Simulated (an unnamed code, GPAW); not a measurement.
# TlSe (model structure): what the settings do to the optical spectrum

Settings are changed, step by step, from a base run on TlSe (model structure). The cell was made here by substitution or stacking, whether or not such a phase is known. The cell is first relaxed with the unnamed code.

Program: GPAW 26.7.0. Level of theory: DFT, revPBE, plane-wave PAW (GPAW data sets), scalar-relativistic, RPA, optical limit. Results are calculated unless marked as measured.

## 1. Starting point

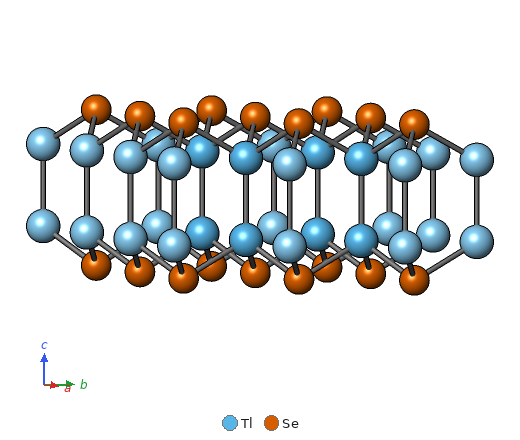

Start, viewed from the side, with the c axis up; thallium blue, selenium orange. 2×2×1 cells are drawn. Some periodic images of atoms are drawn too.

The cell holds 4 atoms: 2 Tl and 2 Se. Its edges and angles: a = 4.041 Å, b = 4.041 Å, c = 34.626 Å, α = 90.0°, β = 90.0°, γ = 60.0°. All In replaced by Tl in a single layer of InSe. Vacuum lies along c. The height across the vacuum is the one that the program set for its solve, not the one typed.

## 2. Relaxation

Spectra hang on bond lengths, so the cell is first brought to its minimum.

This step: DFT, revPBE, plane-wave PAW, default files, scalar-relativistic, relaxation (unnamed code).

input.yaml reads:

```yaml
crystal:
  lattice:
    - [4.0412213765, -2.9e-09, 0.0]
    - [2.0206106908, 3.4998003729, 0.0]
    - [0.0, 0.0, 21.357712]
  atoms:
    - { symbol: Tl, position: [0.6666666667, 0.6666666667, 0.43336588] }
    - { symbol: Tl, position: [0.6666666667, 0.6666666667, 0.56679382] }
    - { symbol: Se, position: [0.0, 0.0, 0.62672062] }
    - { symbol: Se, position: [0.0, 0.0, 0.37327938] }
  periodic: [true, true, false]
kpoints:
  mp_grid: { grid: [6, 6, 1] }
scf:
  occupations: { method: fermi_dirac, width: 0.05 }
hamiltonian:
  xc: revpbe
output:
  forces: true
  stress: true
relax:
  f_tol: 0.02
  max_steps: 50
  cell: {}
```

Run with:

```bash
> dft run input.yaml --threads 1 --pin off --max-ram 4096MiB --backend cpu --events-out ev --progress --plain --runs-dir out
```

Numbers of over 12 decimals in the logs are rounded to 6 here.

The program printed:

```text
[...]
F+E_penalty+E_count = -33857.24183894 eV   max|allowed force component| = 1.029e-3 eV/Å   (the final SCF, on the basis selected at the relaxed cell)
  cell:  # Å, volume = 558.2043 Å³
    - [4.314506, -3.1198572447290326e-9, 0]
    - [2.157253, 3.736471, 0]
    - [0, 0, 34.625850]
  atoms:
    - { symbol: Tl, position: [0.666667, 0.666667, 0.265755] }
    - { symbol: Tl, position: [0.666667, 0.666667, 0.351108] }
    - { symbol: Se, position: [0, 0, 0.387678] }
    - { symbol: Se, position: [0, 0, 0.229185] }
[key lines of the parts left out:]
SCF converged after 11 iterations
Free energy (F): -33857.241839 eV
Fermi energy:    -5.554514 eV
P = ½ c Tr σ = 0.0249 N/m
```

Elapsed: 55 s, on 1 thread of Arm Neoverse V2, shared host; peak memory 0.59 GiB.

With the open boundary the program solves in a cell lengthened to 34.6 Å along the normal; volumes below are of that cell.

Step by step:

```csv
step,energy less that of the first step (eV),largest force component (eV/Å),volume (Å³)
1,0.0000,0.8852,489.73
2,-0.1798,0.7559,511.67
3,-0.2852,0.1562,535.45
4,-0.3127,0.0347,551.87
5,-0.3141,0.0005,558.20
6*,-0.3167,0.0010,558.20
```

Relaxation steps marked * repeat the geometry before them on a plane-wave basis chosen anew for their cell, so energy and pressure can jump there.

The run keeps the 6 symmetry operations that it works with, so distortions that break them were not tested.

```csv
cell as run,before,after,change
a (Å),4.041,4.315,+6.8 %
b (Å),4.041,4.315,+6.8 %
```

The atoms that moved most (Å, along periodic axes as changes of fractional coordinates times the final cell, across vacuum about the mean position):

```csv
atom,dx,dy,dz,length
Tl1,0.000,0.000,-0.054,0.054
Tl2,0.000,0.000,0.052,0.052
Se3,0.000,0.000,0.038,0.038
Se4,0.000,0.000,-0.037,0.037
```

The relaxed structure:

```
Tl Se
1.0
     4.31451    0.00000    0.00000
     2.15725    3.73647    0.00000
     0.00000    0.00000   34.62585
Tl Se
2 2
Direct
  0.66667 0.66667 0.26575
  0.66667 0.66667 0.35111
  0.00000 0.00000 0.38768
  0.00000 0.00000 0.22919
```

The relaxation ends with a largest force component of 0.0010 eV/Å.

## 3. Ground state

The self-consistent density comes first; it also tells whether there is a gap, which decides the occupations and the need for a Drude term.

This step: DFT, revPBE, plane-wave PAW (GPAW data sets), scalar-relativistic, ground state (GPAW 26.7.0).

The cell differs from the one that the last finished run ended in (c 34.626 → 21.358 Å).

gs.py reads:

```python
from ase import Atoms
from ase.dft.bandgap import bandgap
from gpaw import GPAW, PW, FermiDirac

atoms = Atoms(['Tl', 'Tl', 'Se', 'Se'],
              cell=[[4.314505551705, -0.000000003138, 0.000000000000],
                    [2.157252778570, 3.736471410977, 0.000000000000],
                    [0.000000000000, 0.000000000000, 21.357712000000]],
              scaled_positions=[[0.666666666667, 0.666666666667, 0.430810984750],
                                [0.666666666667, 0.666666666667, 0.569189015250],
                                [0.000000000000, 1.000000000000, 0.628477284500],
                                [0.000000000000, 0.000000000000, 0.371522715500]],
              pbc=[True, True, False])
atoms.calc = GPAW(mode=PW(500), xc='revPBE', kpts={'size': (6, 6, 1), 'gamma': True},
                  occupations=FermiDirac(0.05), maxiter=150, txt='gs.txt')
print('energy (eV)', atoms.get_potential_energy())
print('Fermi level (eV)', atoms.calc.get_fermi_level())
print('valence electrons', atoms.calc.get_number_of_electrons())
print('gap (eV)', bandgap(atoms.calc, output=None)[0])
print('direct gap (eV)', bandgap(atoms.calc, direct=True, output=None)[0])
atoms.calc.write('gs.gpw')
```

Run with:

```bash
> OMP_NUM_THREADS=1 python gs.py
```

The program printed:

```text
__  _  _
 | _ |_)|_||  |
 |__||  | ||/\| - 26.7.0

Versions:
  Python: 3.12.14
  ASE:    3.29.0
  Numpy:  2.5.5
  Scipy:  1.18.1
  Libxc:  7.0.0

Input parameters:
  mode=PW(ecut=500.0),
  kpts=MonkhorstPack(size=(6, 6, 1), gamma=True),
  maxiter=150,
  occupations=Occupations(name='fermi-dirac', width=0.05, fixmagmom=False),
  xc=XC(name='revPBE')

Diagonalizing LCAO Hamiltonian
Converting LCAO to pw mode

[...]
|         24 |         3.679 |     0.000 |
|         25 |         3.679 |     0.000 |

Gap: 0.396 eV
Transition (v -> c):
  (s=0, k=1, n=18, [0.17, 0.17, 0.00]) -> (s=0, k=0, n=19, [0.00, 0.00, 0.00])
Direct/indirect transitions are different
Direct gap: 0.475 eV
Transition at: (s=0, k=0, n=18, [0.00, 0.00, 0.00])
vacuum-level: 3.627  # V

--- standard output ---
energy (eV) -11.694082
Fermi level (eV) -1.925650
valence electrons 38.0
gap (eV) 0.396249
direct gap (eV) 0.474672
[key lines of the parts left out:]
Converged in 10 steps
Free energy:     -11.694734
dipole moment: (-43.975949, -25.389526, 0.000175)  # |e|*Ang
```

Read-outs, printed or worked out from the files:

- energy: -11.69 eV
- Fermi energy: -1.926 eV
- gap on the k-mesh: 0.3962 eV
- direct gap on the mesh: 0.4747 eV
- electrons: 38

There is a gap, 0.40 eV on this mesh (points off the mesh can give less), so no carriers' term is needed.

## 4. Bands for the response

At the fixed density, many empty bands are solved on the mesh of the response, since the spectrum sums over them.

This step: DFT, revPBE, plane-wave PAW (GPAW data sets), scalar-relativistic, bands at fixed density (GPAW 26.7.0).

nscf.py reads:

```python
from ase.dft.bandgap import bandgap
from gpaw import GPAW, FermiDirac

calc = GPAW('gs.gpw').fixed_density(kpts={'size': (18, 18, 1), 'gamma': True}, nbands=78, convergence={'bands': 72},
                                    occupations=FermiDirac(0.001), txt='nscf.txt')
print('gap (eV)', bandgap(calc, output=None)[0])
print('direct gap (eV)', bandgap(calc, direct=True, output=None)[0])
print('top band over the Fermi level (eV)', min(calc.get_eigenvalues(kpt=k)[71] for k in range(len(calc.get_ibz_k_points()))) - calc.get_fermi_level())
calc.write('full.gpw', mode='all')
```

Run with:

```bash
> OMP_NUM_THREADS=1 python nscf.py
```

The program printed:

```text
Diagonalizing LCAO Hamiltonian
Converting LCAO to pw mode
convergence criteria:
- Maximum integral of absolute [eigenst]ate change: 4e-08 eV^2 / valence electron
maximum number of iterations: 150

SCF iterations
|iter     |      energy | eigst |  dens |
|iter:   1||             | +3.55 |       |
|iter:   2||             | +2.17 |       |
|iter:   3||             | +1.35 |       |
[...]
|iter:  20||             | -6.85 |       |
|iter:  21||             | -7.21 |       |
|iter:  22||             | -7.51c|       |
SCF steps: 22
  __  _  _
 | _ |_)|_||  |
 |__||  | ||/\| - 26.7.0

Versions:
  Python: 3.12.14
  ASE:    3.29.0
  Numpy:  2.5.5
  Scipy:  1.18.1
  Libxc:  7.0.0

Input parameters:
  mode=PW(ecut=500.0),
  convergence={'bands': 72},
  gpts=array([ 24,  24, 112]),
  kpts=MonkhorstPack(size=(18, 18, 1), gamma=True),
  maxiter=150,
  nbands=78,
  occupations=Occupations(name='fermi-dirac', width=0.001, fixmagmom=False),
  parallel={},
  xc=XC(name='revPBE')

--- standard output ---
gap (eV) 0.382035
direct gap (eV) 0.474672
top band over the Fermi level (eV) 17.274821
```

Numbers from this step:

* gap on the k-mesh: 0.3820 eV

## 5. Dielectric function, RPA

Local fields let the induced charge screen the field inside the cell, which as a rule lowers ε, most along directions where the density is uneven.

This step: DFT, revPBE, plane-wave PAW (GPAW data sets), scalar-relativistic, RPA, optical limit (GPAW 26.7.0).

df.py reads:

```python
from gpaw.response.df import DielectricFunction

df = DielectricFunction('full.gpw', frequencies={'type': 'nonlinear', 'domega0': 0.03, 'omega2': 8},
                        ecut=50,
                        eta=0.05,
                        nbands=72,
                        truncation='2D',
                        txt='df.txt')
for direction in ['x', 'z']:
    df.get_polarizability(xc='RPA', direction=direction, filename=f'df_{direction}.csv')
```

Run with:

```bash
> OMP_NUM_THREADS=1 python df.py
```

The program printed:

```text
Using integrator: PointIntegrator
NonLinearFrequencyDescriptor(from 0.000 to 32.111 eV, 403 points)
Nonperiodic BCs:  [False False  True]
Using integrator: PointIntegrator
NonLinearFrequencyDescriptor(from 0.000 to 32.111 eV, 403 points)
Nonperiodic BCs:  [False False  True]

Calculating chi0 body with:
    Ground state adapter containing:
    Number of spins: 1
    Number of kpoints: 324
    Number of irreducible kpoints: 37
    Number of completely occupied states: 19
    Number of partially occupied states: 19

    Linear response parametrization:
    q_c: [0.0, 0.0, 0.0]
[...]
Calculating chi0 optical extensions with:
    Ground state adapter containing:
    Number of spins: 1
    Number of kpoints: 324
    Number of irreducible kpoints: 37
    Number of completely occupied states: 19
    Number of partially occupied states: 19

    Linear response parametrization:
    Number of frequency points: 403
    Planewave cutoff: 50.0
    Number of bands: 72
    Number of planewaves: 295
    Broadening (eta): 0.05
Integrating chi0 head and wings.

Symmetries of q_c:
    Direct symmetries (Uq -> q): 12
    Indirect symmetries (TUq -> q): 12
In total 24 allowed symmetries.

37 groups of equivalent kpoints. 88.580247% reduction.

Integral kind: spectral function wings
```

This step gave:

* static polarisability along x: 5.865 Å

The absorbance of the free sheet, E ∥ x has structure finer than the step of the table below, so its rows give means over 1 eV, whole bins alone (the curve runs from 0 to 17.2 eV). Peaks (eV: height): 2.5: 13.4, 2.8: 15.2, 4.1: 19.1, 4.4: 11.7, 5.3: 13.8, 5.8: 15.8, 6.4: 13.9.

Sum at mesh points, not converged in k; values under the direct gap are tails of Lorentzian lines. Absorbance of the free sheet, E ∥ x against photon energy; means over each step:

```csv
photon energy (eV),"absorbance of the free sheet, E ∥ x (%)"
1,1.36
2,4.89
3,9.86
4,10.4
5,9.92
6,12.8
7,9.85
8,5.18
9,5.07
10,5.30
11,4.34
12,4.71
13,2.80
14,3.31
15,4.16
16,4.61
```

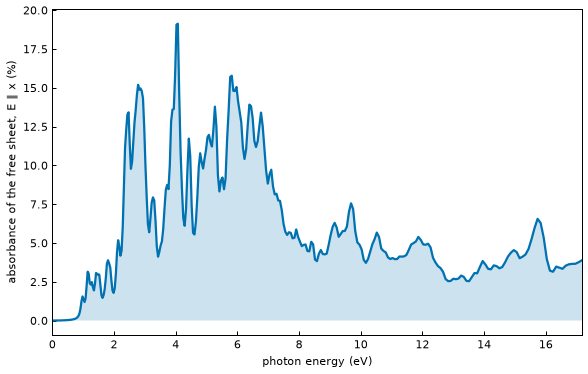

Absorbance of the free sheet, E ∥ x, plotted against photon energy.

## 6. Tetrahedron sum

Tetrahedron integration interpolates energies linearly between mesh points.

Changes to df.py since step 5:

```diff
@@ -7,4 +7,5 @@
                         truncation='2D',
+                        integrationmode='tetrahedron integration',
                         txt='df.txt')
-for direction in ['x', 'z']:
+for direction in ['x']:
     df.get_polarizability(xc='RPA', direction=direction, filename=f'df_{direction}.csv')
```

Run with:

```bash
> OMP_NUM_THREADS=1 python df.py
```

The program printed:

```text
Using integrator: TetrahedronIntegrator
NonLinearFrequencyDescriptor(from 0.000 to 32.111 eV, 403 points)
Nonperiodic BCs:  [False False  True]
Using integrator: TetrahedronIntegrator
NonLinearFrequencyDescriptor(from 0.000 to 32.111 eV, 403 points)
Nonperiodic BCs:  [False False  True]

Calculating chi0 body with:
    Ground state adapter containing:
    Number of spins: 1
    Number of kpoints: 324
    Number of irreducible kpoints: 37
    Number of completely occupied states: 19
    Number of partially occupied states: 19

    Linear response parametrization:
[...]
37 groups of equivalent kpoints. 88.580247% reduction.

Calculating chi0 optical extensions with:
    Ground state adapter containing:
    Number of spins: 1
    Number of kpoints: 324
    Number of irreducible kpoints: 37
    Number of completely occupied states: 19
    Number of partially occupied states: 19

    Linear response parametrization:
    Number of frequency points: 403
    Planewave cutoff: 50.0
    Number of bands: 72
    Number of planewaves: 295
    Broadening (eta): 0.05
Integrating chi0 head and wings.

Symmetries of q_c:
    Direct symmetries (Uq -> q): 12
    Indirect symmetries (TUq -> q): 12
In total 24 allowed symmetries.

37 groups of equivalent kpoints. 88.580247% reduction.
```

Numbers from this step:

| Item | Value |
| --- | --- |
| static polarisability along x | 2.917 Å |

The tetrahedron sum gives smoother curves; where it departs from the point sum, at least one of the two isn't converged on this mesh.

The absorbance of the free sheet has structure finer than the step of the table below, so its rows give means over 1 eV, whole bins alone (the curve runs from 0 to 17.2 eV). Peaks (eV: height): base run 2.5: 13.4, 2.8: 15.2, 4.1: 19.1, 4.4: 11.7, 5.3: 13.8, 5.8: 15.8, 6.4: 13.9; tetrahedron sum 2.8: 26.5, 4.2: 8.63, 5.3: 18.6, 6.5: 16.3, 7.6: 8.53, 9.5: 8.42, 10.7: 6.73.

The runs together. Absorbance of the free sheet against photon energy; means over each step:

```csv
photon energy (eV),base run (%),tetrahedron sum (%)
1,1.36,0.0216
2,4.89,0.800
3,9.86,7.32
4,10.4,5.60
5,9.92,10.1
6,12.8,8.38
7,9.85,8.12
8,5.18,4.20
9,5.07,5.00
10,5.30,4.01
11,4.34,3.55
12,4.71,4.96
13,2.80,2.69
14,3.31,2.80
15,4.16,3.52
16,4.61,4.08
```

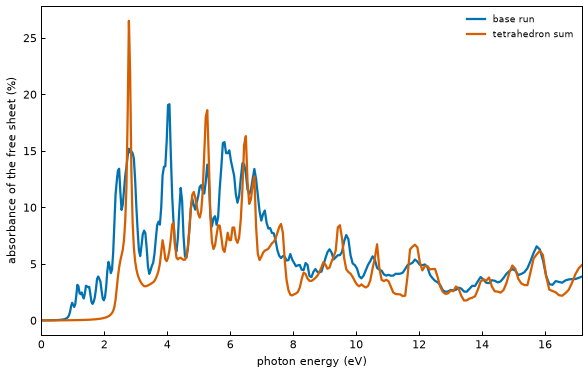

Absorbance of the free sheet, plotted against photon energy.

The static polarisability goes from 5.87 to 2.92 Å.

## 7. Momentum matrix elements

Second-order sums need momentum matrix elements between all pairs of bands on a mesh that isn't folded by the point group.

This step: DFT, revPBE, plane-wave PAW (GPAW data sets), scalar-relativistic, bands at fixed density, momentum matrix elements (GPAW 26.7.0).

nlo.py reads:

```python
from ase.dft.bandgap import bandgap
from gpaw import GPAW, FermiDirac
from gpaw.nlopt.matrixel import make_nlodata

calc = GPAW('gs.gpw').fixed_density(kpts={'size': (18, 18, 1), 'gamma': True}, nbands=41, convergence={'bands': 35},
                                    occupations=FermiDirac(0.001), symmetry={'point_group': False, 'time_reversal': True}, txt='nlo.txt')
print('gap (eV)', bandgap(calc, output=None)[0])
print('direct gap (eV)', bandgap(calc, direct=True, output=None)[0])
print('top band over the Fermi level (eV)', min(calc.get_eigenvalues(kpt=k)[34] for k in range(len(calc.get_ibz_k_points()))) - calc.get_fermi_level())
calc.write('nlo.gpw', mode='all')
make_nlodata('nlo.gpw', ni=0, nf=35).write('mml.npz')
```

Run with:

```bash
> OMP_NUM_THREADS=1 python nlo.py
```

The program printed:

```text
Diagonalizing LCAO Hamiltonian
Converting LCAO to pw mode
convergence criteria:
- Maximum integral of absolute [eigenst]ate change: 4e-08 eV^2 / valence electron
maximum number of iterations: 150

SCF iterations
|iter     |      energy | eigst |  dens |
|iter:   1||             | +2.57 |       |
|iter:   2||             | +1.18 |       |
|iter:   3||             | +0.53 |       |
[...]
|iter:  10||             | -4.95 |       |
|iter:  11||             | -5.71 |       |
```

The run was cut off at its time limit.

## 8. Fewer bands

Transitions reach only as high as the empty bands summed, and the bands left out also lower the static response.

This step: DFT, revPBE, plane-wave PAW (GPAW data sets), scalar-relativistic, RPA, optical limit (GPAW 26.7.0).

Changes to df.py since step 6:

```diff
@@ -5,5 +5,4 @@
                         eta=0.05,
-                        nbands=72,
+                        nbands=36,
                         truncation='2D',
-                        integrationmode='tetrahedron integration',
                         txt='df.txt')
```

Run with:

```bash
> OMP_NUM_THREADS=1 python df.py
```

The program printed:

```text
Using integrator: PointIntegrator
NonLinearFrequencyDescriptor(from 0.000 to 22.865 eV, 350 points)
Nonperiodic BCs:  [False False  True]
Using integrator: PointIntegrator
NonLinearFrequencyDescriptor(from 0.000 to 22.865 eV, 350 points)
Nonperiodic BCs:  [False False  True]

Calculating chi0 body with:
    Ground state adapter containing:
    Number of spins: 1
    Number of kpoints: 324
    Number of irreducible kpoints: 37
    Number of completely occupied states: 19
    Number of partially occupied states: 19

    Linear response parametrization:
    q_c: [0.0, 0.0, 0.0]
[...]
Calculating chi0 optical extensions with:
    Ground state adapter containing:
    Number of spins: 1
    Number of kpoints: 324
    Number of irreducible kpoints: 37
    Number of completely occupied states: 19
    Number of partially occupied states: 19

    Linear response parametrization:
    Number of frequency points: 350
    Planewave cutoff: 50.0
    Number of bands: 36
    Number of planewaves: 295
    Broadening (eta): 0.05
Integrating chi0 head and wings.

Symmetries of q_c:
    Direct symmetries (Uq -> q): 12
    Indirect symmetries (TUq -> q): 12
In total 24 allowed symmetries.

37 groups of equivalent kpoints. 88.580247% reduction.

Integral kind: spectral function wings
```

Numbers from this step:

| Item | Value |
| --- | --- |
| static polarisability along x | 5.806 Å |

[end of part 1 of 2]

[Machine, clock and banner lines and Python warnings are left out of the logs.]

[Logs are printed without paths, hosts, clocks, repeated set-up lines and the standing remarks that a program may print on its own settings, such as how far it seeks lower states.]

[Hosts, paths, dates, database ids (printed as entryN), source tags and the programs' standing remarks are cut or masked in the printed files.]
